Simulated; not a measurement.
# TaSe2 (P6_3/mmc): from the cell to its phonons, part 2 of 2

The cell of TaSe2 (P6_3/mmc) is at rest. What are its phonons? After the zone centre comes a 3×3×1 q mesh on a 12×12×4 k mesh.

DFT PBEsol, scalar-relativistic, plane waves, PAW; PAW set soft_1.

So far. Step 2 (Zone-centre response): Before it was imposed, the acoustic sum rule was missed by 5.4e-5 eV/Å². Small misses are needed for a sound result but don't prove that mesh and cutoff are converged. The lowest optical mode is real, 20.9 cm⁻¹.

## Step 3: Phonons on a q mesh

The mesh has a single point along some directions, so zone-edge points there are not solved. Linear response on a 3×3×1 q mesh gives force constants as far as a supercell of that size would.

Input file input.yaml:

```yaml
crystal:
  lattice:
    - [3.4168759383, 0.0, 0.0]
    - [-1.7084379691, 2.9591013642, 0.0]
    - [0.0, 0.0, 12.6511924696]
  atoms:
    - { symbol: Ta, position: [0.0, 0.0, 0.25] }
    - { symbol: Ta, position: [0.0, 0.0, 0.75] }
    - { symbol: Se, position: [0.3333333333, 0.6666666667, 0.1179985061] }
    - { symbol: Se, position: [0.6666666667, 0.3333333333, 0.6179985061] }
    - { symbol: Se, position: [0.3333333333, 0.6666666667, 0.3820014939] }
    - { symbol: Se, position: [0.6666666667, 0.3333333333, 0.8820014939] }
kpoints:
  mp_grid: { grid: [12, 12, 4] }
hamiltonian:
  xc: pbesol
  pseudopotentials: { kind: paw, paw: { folder: soft_1 }, xc_functional: pbe }
scf:
  occupations: { method: methfessel_paxton, width: 0.2 }
output:
  eigenvalues: true
phonons:
  method: dfpt
  qmesh: [3, 3, 1]
  temperatures: { t_max: 1000, t_step: 50 }
  qpath:
    path:
      - [[0.0, 0.0, 0.0], [0.5, 0.0, 0.0], [0.33333333, 0.33333333, 0.0], [0.0, 0.0, 0.0], [0.0, 0.0, 0.5], [0.5, 0.0, 0.5], [0.33333333, 0.33333333, 0.5], [0.0, 0.0, 0.5]]
      - [[0.5, 0.0, 0.5], [0.5, 0.0, 0.0]]
      - [[0.33333333, 0.33333333, 0.0], [0.33333333, 0.33333333, 0.5]]
    npoints: 10
```

On the command line:

```
$ dft run input.yaml --threads 16 --pin off --max-ram 61440MiB --backend cuda --events-out ev --progress --plain --runs-dir out --max-vram 78GiB
```

Numbers of over 12 decimals in the logs are rounded to 6 here.

The program printed:

```text
[...]
Crystal: 6 atoms, lattice volume = 127.915 Å³
Basis set: ecut = 420 eV, 2467 PW (Γ), exchange–correlation on 48×48×180 points (8 copies of the dense FFT grid, shifted against one another)
Bands: 54, of which v1, the nominal top of the filled ones, is band 45 counted from 1 (44 counted from 0)
Symmetry: 24 space group operations
k-points: 57 of 576
[...]
SCF iter   1: F=—  HF=-41325.908906 eV  |F-HF|=—  |Δ(HF+E_count)|=         —  Δρ=1.09e-1  dr2=6.97e1  ethr=3.10e-3  ⟨swp⟩=5.5  Hψ=10462  notcnv=0
[...]
SCF iter   6: F=—  HF=-41316.714176 eV  |F-HF|=—  |Δ(HF+E_count)|=   1.16e-4  S|Δr|=    0.00e0  Δρ=1.33e-4  dr2=3.23e-5  ethr=8.61e-7  ⟨swp⟩=2.2  Hψ=4133  notcnv=0  defer=56
[...]
SCF iter  10: F=—  HF=-41316.714378 eV  |F-HF|=—  |Δ(HF+E_count)|=  3.20e-10  S|Δr|=    0.00e0  Δρ=6.54e-7  dr2=5.27e-10  ethr=1.01e-11  ⟨swp⟩=2.0  Hψ=3766  notcnv=0  defer=56
[...]
SCF iter  12: F=-41316.714378 eV  HF=-41316.714378 eV  |F-HF|=0.00e0  |Δ(HF+E_count)|=  1.46e-11  S|Δr|=    0.00e0  Δρ=1.42e-8  dr2=2.17e-13  ethr=1.00e-12  ⟨swp⟩=8.5  Hψ=13717  notcnv=0
SCF 1 converged in 12 iterations: F = -41316.714378 eV  dr2 = 2.17e-13
[...]
phonons: the bands overlap, so this run is a metal and interpolates without the dipole-dipole term. If the crystal is really an insulator or semiconductor, its LO-TO splitting is missing
[...]
NSCF: frozen V_eff on 57 k-points, pencils in batches of 32, up to order 216
[...]
NSCF: frozen V_eff on 57 k-points
[...]
SCF converged after 12 iterations
[...]
Free energy (F): -41316.714378 eV
[...]
Internal energy: -41316.704685 eV  (E = F + TS)
E sigma→0 (E₀):  -41316.711955 eV
Entropy (-TS):   -0.009693 eV (-1.616 meV/atom)
Fermi energy:    11.149121 eV
[...]
--- Band table (eV; the first three rows and the last of 57) ---
  k-point 0: bands = [... 41 lower, 10.3237, 10.3237, 11.0943, 11.3539, 12.4741, 14.2845, 14.2845, 14.4360, ... 5 higher]
  k-point 1: bands = [... 41 lower, 10.3170, 10.3170, 10.3902, 11.8560, 12.4189, 14.2972, 14.2972, 14.3962, ... 5 higher]
  k-point 2: bands = [... 41 lower, 10.3001, 10.3001, 10.3001, 12.2316, 12.2316, 14.3366, 14.3366, 14.3366, ... 5 higher]
  k-point 56: bands = [... 41 lower, 8.2982, 9.2974, 9.2974, 11.8634, 11.8634, 13.3838, 13.3838, 14.5119, ... 5 higher]
[...]
ASR residual: 5.455e-5 → 0.000e0 eV/Å²; symmetrization residual: 2.232e-9 eV/Å²
  ASR residual per site (eV/Å²): 2.57e-5 2.57e-5 5.45e-5 5.45e-5 5.45e-5 5.45e-5
[...]
--- Phonons (arbitrary-q DFPT): 3 irreducible q on the 3×3×1 mesh ---
  q = [0.0000, 0.0000, 0.0000] (star 1, of the zone-centre solve; hermiticity 2.22e-10, symmetrization 5.66e-11): -0.00 -0.00 0.00 20.90 20.90 31.63 134.89 134.89 136.63 136.63 204.87 204.87 207.32 207.32 228.33 233.26 243.33 266.62
  q = [0.0000, 0.3333, 0.0000] (star 6, 6 solved perturbations in 1638 linear systems a pass and spin channel, the states on 234 of 576 k-point pairs; hermiticity 1.92e-9, symmetrization 1.48e-12): -59.03 -40.19 62.75 69.86 70.69 74.80 159.17 160.72 161.52 163.53 183.85 189.26 190.11 191.83 215.54 224.03 231.11 234.04
[...]
sum rule: each row above includes the acoustic sum rule's correction from the zone centre's row sums; it moved no ω² by more than (0.43 cm⁻¹)²
  mesh force constants: q→R imaginary residual 0.00e0; ASR residual 5.455e-5 → 0.000e0 eV/Å²; symmetrization residual 1.066e-14 eV/Å²
  interpolated dispersion: 93 rows × 18 modes
  density of states and harmonic sums: on the 21×21×5 q-mesh, interpolated from the force constants of a 3×3×1 supercell (no non-analytic term)
  largest difference from the sums on the solved wave vectors: F 1.93e-1 eV, S 2.43e-4 and C_V 5.08e-5 eV/K
  zero-point energy: 0.163850 eV/cell   skipped modes (ω ≤ 0): 146, of them read as no rigid motion or as one in doubt: 143 (1.086e0 modes/cell left out, lowest -76.18 cm⁻¹)   left out of the sums: 6.04e-2 of the cell's modes: C_V's classical limit lies that fraction below 3 k_B per atom; for a crystal, a wire or a layer, F and S can be off by more, and a phonons.interpolated_qmesh denser along its periods is the remedy for the sampling
```

Elapsed: 7.2 s, on 1 × NVIDIA GB200 with 16 threads of Arm Neoverse V2, shared host; peak memory 3.9 GiB; 21 s of CPU time.

Numbers from this step:

```
sum-rule residual before enforcement                    : 5.45e-5 eV/Å²
lowest frequency on the path                            : -76.28 cm⁻¹
highest frequency on the path or at a solved wavevector : 266.6 cm⁻¹
lowest mode on the q mesh (acoustic modes at Γ apart)   : -59.03 cm⁻¹
```

Frequencies (cm⁻¹) solved at each irreducible wavevector; negative means imaginary. Frequencies by wavevector, by row:

| q in reciprocal lattice units | star | mode 1 | mode 2 | mode 3 | mode 4 | mode 16 | mode 17 | mode 18 |
| --- | --- | --- | --- | --- | --- | --- | --- | --- |
| 0 0 0 | 1 | 0 | 0 | 0 | 20.9 | 233.3 | 243.3 | 266.6 |
| 0 0.3333 0 | 6 | -59 | -40.2 | 62.8 | 69.9 | 224 | 231.1 | 234 |
| 0.3333 0.3333 0 | 2 | 65.9 | 65.9 | 90.1 | 93.6 | 193.2 | 240.2 | 240.2 |

Interpolated from a 3×3×1 q mesh. The phonon branches at the labelled points (cm⁻¹):

| point | branch 1 | branch 2 | branch 3 | branch 4 | branch 15 | branch 16 | branch 17 | branch 18 |
| --- | --- | --- | --- | --- | --- | --- | --- | --- |
| Γ | 0 | 0 | 0 | 21 | 228 | 233 | 243 | 267 |
| M | -76 | -71 | 83 | 87 | 214 | 214 | 233 | 235 |
| K | 66 | 66 | 90 | 94 | 193 | 193 | 240 | 240 |
| Γ | 0 | 0 | 0 | 21 | 228 | 233 | 243 | 267 |
| A | 15 | 15 | 15 | 15 | 228 | 228 | 257 | 257 |
| L | -74 | -74 | 86 | 86 | 214 | 214 | 234 | 234 |
| H | 66 | 66 | 92 | 92 | 192 | 192 | 240 | 240 |
| A | 15 | 15 | 15 | 15 | 228 | 228 | 257 | 257 |
| jump to L | -74 | -74 | 86 | 86 | 214 | 214 | 234 | 234 |
| M | -76 | -71 | 83 | 87 | 214 | 214 | 233 | 235 |
| jump to K | 66 | 66 | 90 | 94 | 193 | 193 | 240 | 240 |
| H | 66 | 66 | 92 | 92 | 192 | 192 | 240 | 240 |

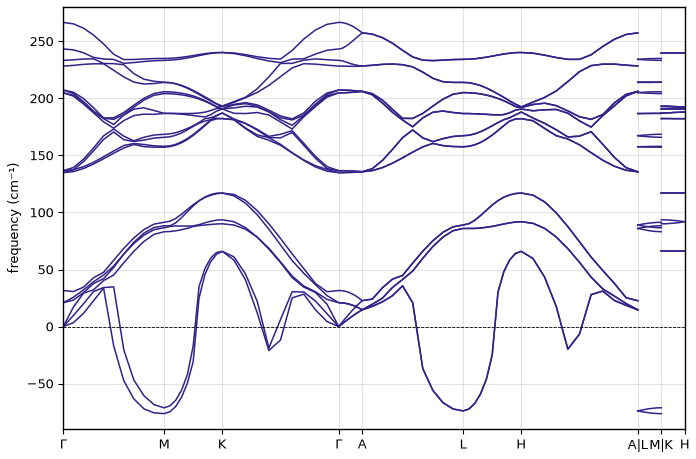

Phonon branches along the path.

The phonon density of states has structure finer than the step of the table below, so its rows give means over 25 cm⁻¹, whole bins alone (the curve runs from -77.5 to 268 cm⁻¹). Peaks (cm⁻¹: height): 87.5: 0.116, 167.5: 0.199, 187.5: 0.269, 212.5: 0.0941, 232.5: 0.218.

Tetrahedra on a 21×21×5 mesh, mean over bins of 5 cm-1. Interpolated from a 3×3×1 q mesh. The phonon density of states by wavenumber; means over each step:

| wavenumber (cm⁻¹) | phonon density of states (1/cm⁻¹/cell) |
| --- | --- |
| -50 | 0.0170 |
| -25 | 0.0146 |
| 0 | 0.00979 |
| 25 | 0.0371 |
| 50 | 0.0410 |
| 75 | 0.0663 |
| 100 | 0.0415 |
| 125 | 0.00676 |
| 150 | 0.0616 |
| 175 | 0.161 |
| 200 | 0.127 |
| 225 | 0.0986 |
| 250 | 0.0286 |

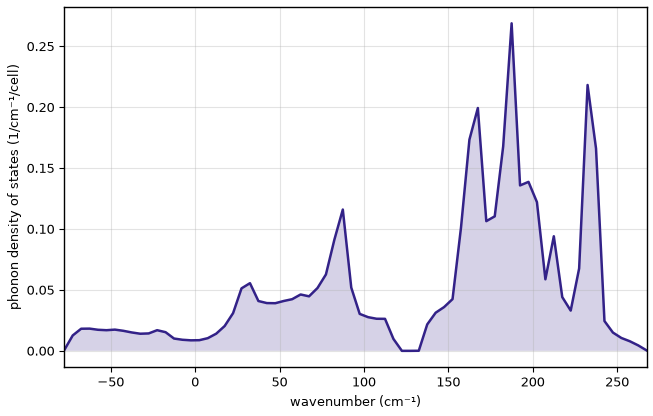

Phonon density of states, plotted against wavenumber.

The partial phonon density of states has structure finer than the step of the table below, so its rows give means over 25 cm⁻¹, whole bins alone (the curve runs from -86.2 to 285 cm⁻¹). Peaks (cm⁻¹: height): Se 86.4: 0.0306, 165.7: 0.164, 186.7: 0.221, 233.3: 0.171; Ta -55.8: 0.0185, -27.9: 0.018, 32.8: 0.0419, 86.4: 0.0778, 163.4: 0.0266, 212.3: 0.0248, 235.6: 0.0451.

Phonopy on the run's constants, 19x19x5 mesh, Gaussian sigma 2.6 cm-1. Interpolated from a 3×3×1 q mesh. The partial phonon density of states by wavenumber; means over each step; values in 1/cm⁻¹/cell:

| wavenumber (cm⁻¹) | Se | Ta |
| --- | --- | --- |
| -50 | 0.00336 | 0.0132 |
| -25 | 0.00354 | 0.0141 |
| 0 | 0.00125 | 0.00312 |
| 25 | 0.0141 | 0.0254 |
| 50 | 0.0144 | 0.0267 |
| 75 | 0.0205 | 0.0452 |
| 100 | 0.0110 | 0.0307 |
| 125 | 0.00387 | 0.00365 |
| 150 | 0.0562 | 0.00582 |
| 175 | 0.145 | 0.0161 |
| 200 | 0.110 | 0.0163 |
| 225 | 0.0739 | 0.0237 |
| 250 | 0.0208 | 0.00902 |

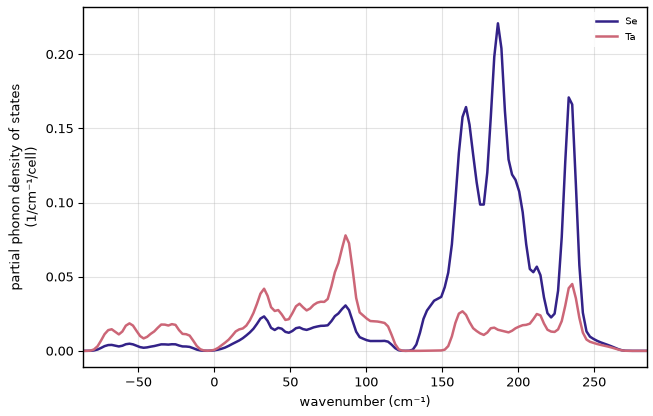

Partial phonon density of states against wavenumber.

Symmetry leaves 3 wavevectors to solve. The lowest mode among them, the acoustic zeros apart, lies at q = (0, 0.333, 0) and is imaginary, 59.0i cm⁻¹, so the energy falls along it. Between them the interpolated path dips to 76i cm⁻¹.

## Step 4: Another isotope

An isotope changes the mass and not the force constants, so no new electronic calculation is needed; the shifts show which modes move this element.

The same force constants with the mass of Se changed from 78.971 to 81.917 u (phonopy, no LO-TO term). Both lists are sorted by frequency; levels can cross, so a row need not hold one and the same mode. Modes under 3 cm⁻¹ are left out. Isotope shifts, by row, the first 40 of 51 rows:

| q | rank | natural mass (cm⁻¹) | changed mass (cm⁻¹) |
| --- | --- | --- | --- |
| 0 0 0 | 4 | 20.9 | 20.72 |
| 0 0 0 | 5 | 20.9 | 20.72 |
| 0 0 0 | 6 | 31.63 | 31.37 |
| 0 0 0 | 7 | 134.9 | 132.4 |
| 0 0 0 | 8 | 134.9 | 132.4 |
| 0 0 0 | 9 | 136.6 | 134.2 |
| 0 0 0 | 10 | 136.6 | 134.2 |
| 0 0 0 | 11 | 204.9 | 202.9 |
| 0 0 0 | 12 | 204.9 | 202.9 |
| 0 0 0 | 13 | 207.3 | 205.3 |
| 0 0 0 | 14 | 207.3 | 205.3 |
| 0 0 0 | 15 | 228.3 | 224.2 |
| 0 0 0 | 16 | 233.3 | 229 |
| 0 0 0 | 17 | 243.3 | 241 |
| 0 0 0 | 18 | 266.6 | 263.9 |
| 0 0.3333 0 | 1 | -59.02 | -58.81 |
| 0 0.3333 0 | 2 | -40.19 | -40.05 |
| 0 0.3333 0 | 3 | 62.74 | 62.29 |
| 0 0.3333 0 | 4 | 69.86 | 69.45 |
| 0 0.3333 0 | 5 | 70.69 | 70.2 |
| 0 0.3333 0 | 6 | 74.8 | 74.36 |
| 0 0.3333 0 | 7 | 159.2 | 156.3 |
| 0 0.3333 0 | 8 | 160.7 | 158.6 |
| 0 0.3333 0 | 9 | 161.5 | 158.7 |
| 0 0.3333 0 | 10 | 163.5 | 161.6 |
| 0 0.3333 0 | 11 | 183.8 | 180.5 |
| 0 0.3333 0 | 12 | 189.3 | 185.9 |
| 0 0.3333 0 | 13 | 190.1 | 186.8 |
| 0 0.3333 0 | 14 | 191.8 | 188.5 |
| 0 0.3333 0 | 15 | 215.5 | 213.1 |
| 0 0.3333 0 | 16 | 224 | 221.5 |
| 0 0.3333 0 | 17 | 231.1 | 227.6 |
| 0 0.3333 0 | 18 | 234 | 230.5 |
| 0.3333 0.3333 0 | 1 | 65.91 | 65.75 |
| 0.3333 0.3333 0 | 2 | 65.91 | 65.76 |
| 0.3333 0.3333 0 | 3 | 90.06 | 89.64 |
| 0.3333 0.3333 0 | 4 | 93.63 | 93.19 |
| 0.3333 0.3333 0 | 5 | 117 | 116.4 |
| 0.3333 0.3333 0 | 6 | 117 | 116.4 |
| 0.3333 0.3333 0 | 7 | 182.3 | 179 |

A mode of this element alone would shift by -1.81 %. The highest zone-centre frequency without the field goes from 266.6 to 263.9 cm⁻¹ (-1.0 %). The product of the frequency ratios over all optical modes at Γ is 0.823; the product rule, (m/m′)^(3k/2) (M′/M)^(3/2) with k = 4 such atoms and M the mass of the cell, gives 0.824.

## Step 5: Outcome

| Item | Value |
| --- | --- |
| space group (within 0.01 Å) | P6_3/mmc |
| volume per atom | 21.3 Å³ |
| electronic character | no gap on this mesh |
| highest optical mode at the zone centre (no LO-TO term) | 267 cm⁻¹ |
| lowest optical zone-centre mode | 20.9 cm⁻¹ |
| lowest mode on the q mesh (acoustic modes at Γ apart) | -59.0 cm⁻¹ |
| highest frequency on the path or at a solved wavevector | 267 cm⁻¹ |
| imaginary modes on the 3×3×1 q mesh | yes |

**Reading.** Modes are clearly imaginary (beyond 10i cm⁻¹) at 1 of the 3 irreducible wavevectors, most at q = (0, 0.333, 0) (59.0i cm⁻¹), so this structure is not a minimum of the energy. The optical modes at Γ span 21 to 267 cm⁻¹. Magnetic starts were tried first and their moments did not last, so the runs shown are non-magnetic; if the real compound is magnetic, its cell and modes can differ much. With no gap, or one that is small against the smearing, the frequencies hang on the k mesh and the smearing, most of all near Kohn anomalies. Spin-orbit coupling is left out, which can matter for the heavy elements here. The PAW files were made for PBE and serve the other functionals too. These are harmonic frequencies at zero temperature: anharmonic shifts, linewidths and thermal expansion are left out.

Computed beside measured:

| quantity | measured | PBEsol, PAW; PAW set soft_1 |
| --- | --- | --- |
| Raman mode, E2g(1), in-plane Ta-Se … (cm⁻¹) | 209 | 205 (-2.0 %) |
| Raman mode, A1g, out-of-plane Se … (cm⁻¹) | 236 | 233 (-1.2 %) |

Measured values from arxiv:1505.00748 (2015).

Verdict: The Raman mode is off by -2.0 %: good agreement. The Raman mode is off by -1.2 %: good agreement. The grades are ours: good and fair within 3 and 7 % for the Raman mode. Zero-point motion and thermal motion (measured at up to 300 K) are not in the computed Raman mode.

[Logs are printed without paths, hosts, clocks, repeated set-up lines and the standing remarks that a program may print on its own settings, such as how far it seeks lower states.]

[Hosts, paths, dates, database ids (printed as entryN), source tags and the programs' standing remarks are cut or masked in the printed files.]
